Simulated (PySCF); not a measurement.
**C₉H₁₂: NMR shifts**

Aim: predict the NMR shifts of C₉H₁₂ (`CC(C)c1ccccc1`).

Programs: PySCF 2.14.0, with density-fitted response routines of our own. Each step states its level of theory. These are calculated values for one molecule in the gas phase, unless marked as measured. Atoms are numbered from 0 throughout.

**Measured values to compare with.**

Pretsch, Buehlmann, Badertscher, Structure Determination of Organic Compounds, 4th ed. (2009) reports, for a solution: 13C shift of C1 against TMS 34.3 ppm; 13C shift of C0, C2 against TMS 24 ppm; 1H shift of H12 against TMS 2.89 ppm; 1H shift of H9, H10, H11, H13, H14, H15 against TMS 1.25 ppm.

The runs below are set against these values where they give the same quantity.

## Step 1: Starting geometry

21 atoms, charge 0, multiplicity 1; geometry from: GFN2-xTB.

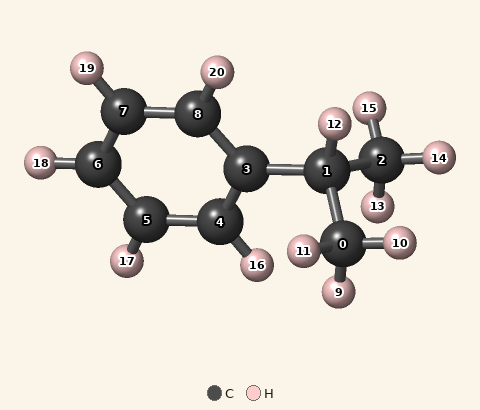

The starting geometry (carbon dark grey, hydrogen pink), atoms numbered.

## Step 2: NMR shieldings: PBE0/pcSseg-1

What the job is given:

```
{"job": {"kind": "nmr", "xc": "PBE0", "basis": "pcSseg-1"}, "charge": 0, "multiplicity": 1}
C     -2.056656     0.074622     1.114723
C     -1.305343    -0.508088    -0.084284
C     -1.876879     0.032013    -1.397086
C      0.173096    -0.219545     0.015941
C      0.654581     1.084408     0.027553
C      2.010869     1.338379     0.119764
C      2.912280     0.290781     0.202571
C      2.445938    -1.011674     0.192141
C      1.087782    -1.261199     0.100231
H     -1.986600     1.159496     1.123992
H     -3.108427    -0.200246     1.070611
H     -1.637256    -0.304831     2.044044
H     -1.440370    -1.595863    -0.076056
H     -1.801108     1.116022    -1.433477
H     -2.925738    -0.241323    -1.492995
H     -1.332372    -0.379066    -2.244768
H     -0.033961     1.914358    -0.035854
H      2.366415     2.358961     0.127715
H      3.971622     0.489253     0.274469
H      3.140414    -1.836945     0.256652
H      0.732793    -2.282570     0.093640
```

With the program's defaults for keys left out, this is: GIAO PBE0/pcSseg-1 NMR shielding, non-relativistic, gas phase.

What it wrote:

```text
coarse grid: 17216 points
cycle   1  E = -349.6060964451  dE =  1.315e+00  |g| = 4.449e-01  |ddm| = 4.244e+00
cycle   2  E = -349.6054522691  dE =  6.442e-04  |g| = 4.655e-01  |ddm| = 1.089e+00
cycle   3  E = -349.6627944373  dE = -5.734e-02  |g| = 3.128e-02  |ddm| = 5.079e-01
cycle   4  E = -349.6627787462  dE =  1.569e-05  |g| = 3.116e-02  |ddm| = 7.309e-02
cycle   5  E = -349.6630314357  dE = -2.527e-04  |g| = 6.786e-03  |ddm| = 3.800e-02
cycle   6  E = -349.6630428681  dE = -1.143e-05  |g| = 1.828e-03  |ddm| = 8.191e-03
cycle   7  E = -349.6630436941  dE = -8.260e-07  |g| = 2.319e-04  |ddm| = 1.834e-03
final grid: 165336 points
cycle   8  E = -349.7172719787  dE = -5.546e-05  |g| = 9.232e-03  |ddm| = 6.431e-02
cycle   9  E = -349.7172686114  dE =  3.367e-06  |g| = 9.983e-03  |ddm| = 2.123e-02
cycle  10  E = -349.7172947714  dE = -2.616e-05  |g| = 1.045e-03  |ddm| = 1.127e-02
cycle  11  E = -349.7172950240  dE = -2.526e-07  |g| = 4.138e-04  |ddm| = 1.579e-03
cycle  12  E = -349.7172950689  dE = -4.482e-08  |g| = 7.891e-05  |ddm| = 4.255e-04
cycle  13  E = -349.7172950701  dE = -1.287e-09  |g| = 3.586e-05  |ddm| = 1.125e-04
cycle  14  E = -349.7172950705  dE = -3.147e-10  |g| = 3.316e-06  |ddm| = 3.494e-05
converged SCF energy = -349.7172950705

GIAO shielding tensors (ppm)
atom      isotropic    diamagn.    paramagn.     s11        s22        s33       span
  0 C      159.688     247.429     -87.741    145.387    151.019    182.657     37.269
  1 C      146.452     242.814     -96.363    133.392    143.576    162.387     28.995
  2 C      159.643     247.426     -87.784    145.333    150.979    182.615     37.282
  3 C       31.571     262.309    -230.738    -59.840    -17.974    172.529    232.369
  4 C       56.867     252.550    -195.683    -51.181     40.655    181.128    232.309
  5 C       52.751     253.416    -200.665    -58.867     39.562    177.559    236.426
  6 C       55.370     254.292    -198.921    -53.219     41.423    177.908    231.127
  7 C       52.733     254.022    -201.289    -57.671     39.603    176.267    233.937
  8 C       53.407     250.475    -197.068    -49.564     51.364    158.421    207.985
  9 H       30.474      31.215      -0.741     26.228     30.036     35.160      8.932
 10 H       30.419      29.675       0.744     26.456     27.373     37.428     10.972
 11 H       30.410      30.452      -0.042     26.278     28.679     36.272      9.993
 12 H       29.059      33.480      -4.421     25.117     27.735     34.327      9.210
 13 H       30.471      31.219      -0.747     26.218     30.041     35.154      8.935
 14 H       30.417      29.673       0.744     26.457     27.372     37.421     10.964
 15 H       30.404      30.445      -0.042     26.277     28.664     36.269      9.992
 16 H       24.154      34.153     -10.000     20.230     21.776     30.455     10.226
 17 H       24.068      30.581      -6.513     20.545     24.372     27.286      6.741
 18 H       24.224      29.415      -5.191     20.873     25.125     26.673      5.801
 19 H       24.162      30.040      -5.879     20.751     24.703     27.030      6.280
 20 H       24.257      33.599      -9.342     20.627     23.098     29.046      8.419
```

It took 54 s on 1 thread, shared host.

Shifts follow as δ = σ(reference) − σ, with reference shieldings (ppm) from runs at the same level and on the same kind of geometry: 1H TMS 31.72, 13C TMS 186.9. The references are single molecules in the gas phase. Atoms listed in one row are averaged.

| atoms | environment | σ (ppm) | δ (ppm) | δ scaled to CDCl3 | measured |
| --- | --- | --- | --- | --- | --- |
| C3 | substituted aromatic carbon | 31.6 | 155.4 | 149.7 | – |
| C5, C7 | aromatic CH | 52.7 | 134.2 | 129.0 | – |
| C4, C8 | aromatic CH | 55.1 | 131.8 | 126.7 | – |
| C6 | aromatic CH | 55.4 | 131.6 | 126.5 | – |
| C1 | sp3 CH on an aromatic ring | 146.5 | 40.5 | 37.6 | 34.3 |
| C0, C2 | methyl carbon | 159.7 | 27.3 | 24.7 | 24.0 |
| H17, H19 | hydrogen on an aromatic CH | 24.11 | 7.60 | 7.27 | – |
| H16, H20 | hydrogen on an aromatic CH | 24.21 | 7.51 | 7.19 | – |
| H18 | hydrogen on an aromatic CH | 24.22 | 7.49 | 7.17 | – |
| H12 | hydrogen on an sp3 CH on an aromatic ring | 29.06 | 2.66 | 2.61 | 2.89 |
| H9, H10, H11, H13, H14, H15 | hydrogen on a methyl carbon | 30.43 | 1.28 | 1.32 | 1.25 |

The scaled column applies a straight-line fit of computed shieldings to shifts measured in CDCl3 (root-mean-square error 0.16 ppm for H, 1.9 ppm for C).

Sources of the measured values: solution, not stated per compound (mostly CDCl3 or CCl4); Pretsch, Buehlmann, Badertscher, Structure Determination of Organic Compounds, 4th ed. (2009), against TMS.

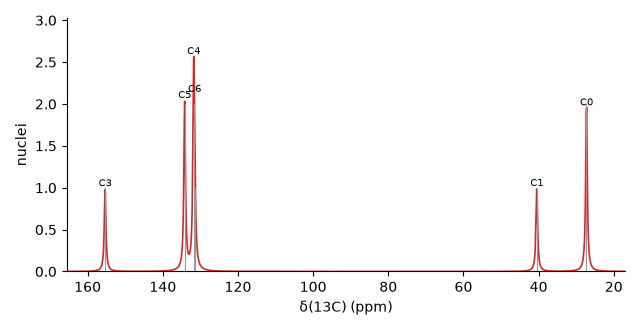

13C lines at the computed shifts, without couplings. Lines are broadened to a width of 0.51 ppm (Lorentzian).

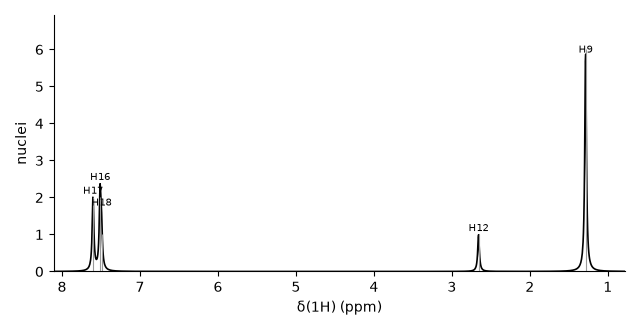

1H lines at the computed shifts, without couplings. Lines are broadened to a width of 0.03 ppm (Lorentzian).

Charges from the same density, by scheme (e):

```
 atoms  Mulliken    IAO  Hirshfeld  ESP fit
C0, C2     -0.19  -0.41      -0.12    -0.54
    C1     -0.28  -0.09      -0.02     0.37
    C3     -0.22   0.01       0.01     0.18
C4, C8     -0.03  -0.16      -0.05    -0.30
C5, C7     -0.07  -0.15      -0.05    -0.06
    C6     -0.08  -0.16      -0.06    -0.24
```

Hirshfeld charges:

C0 -0.12; C1 -0.02; C2 -0.12; C3 0.01; C4 -0.05; C5 -0.05; C6 -0.06; C7 -0.05; C8 -0.05; H9 0.04; H10 0.04; H11 0.04; H12 0.04; H13 0.04; H14 0.04; H15 0.04; H16 0.05; H17 0.05; H18 0.05; H19 0.05; H20 0.05

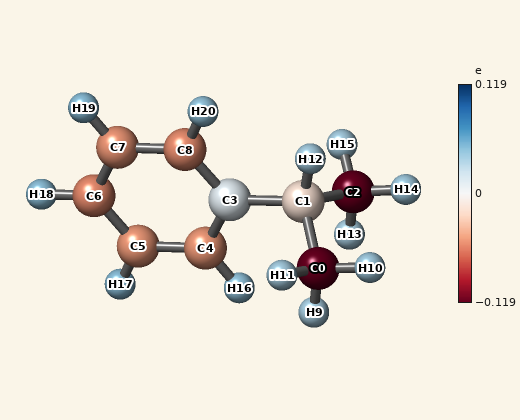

Hirshfeld charges, as colours on the atoms.

Mayer bond orders: C0–C1 1.03, C1–C2 1.03, C1–C3 1.01, C3–C4 1.38, C4–C5 1.46, C5–C6 1.43, C6–C7 1.44, C7–C8 1.44, C8–C3 1.44.

Ring of atoms C3, C4, C5, C6, C7, C8: NICS(0) -8.7, NICS(1) -11.4, NICS(1)zz -28.5 ppm (means of both faces).

## Step 3: What came out

| quantity | value |
| --- | --- |
| 13C shifts against TMS (PBE0/pcSseg-1, means over atoms taken as alike) | 155.4, 134.2, 131.8, 131.6, 40.5, 27.3 ppm |
| 1H shifts against TMS (PBE0/pcSseg-1, means over atoms taken as alike) | 7.60, 7.51, 7.49, 2.66, 1.28 ppm |
| measured, and computed on the same scale | C1 δ 34.3, 40.5; C0 δ 24.0, 27.3; H12 δ 2.89, 2.66; H9 δ 1.25, 1.28 ppm |

**Reading.** 2 measured 13C shifts can be compared: mean absolute error 4.7 ppm, mean signed error +4.7 ppm. 2 measured 1H shifts can be compared: mean absolute error 0.13 ppm, mean signed error -0.10 ppm. Vibration, temperature and solvent are missing from the calculation, and it holds one conformer, so part of the miss against the measured shifts is not the functional's. NICS(1)zz of -29 ppm above the planar ring from C3 marks a diatropic (aromatic) ring current.
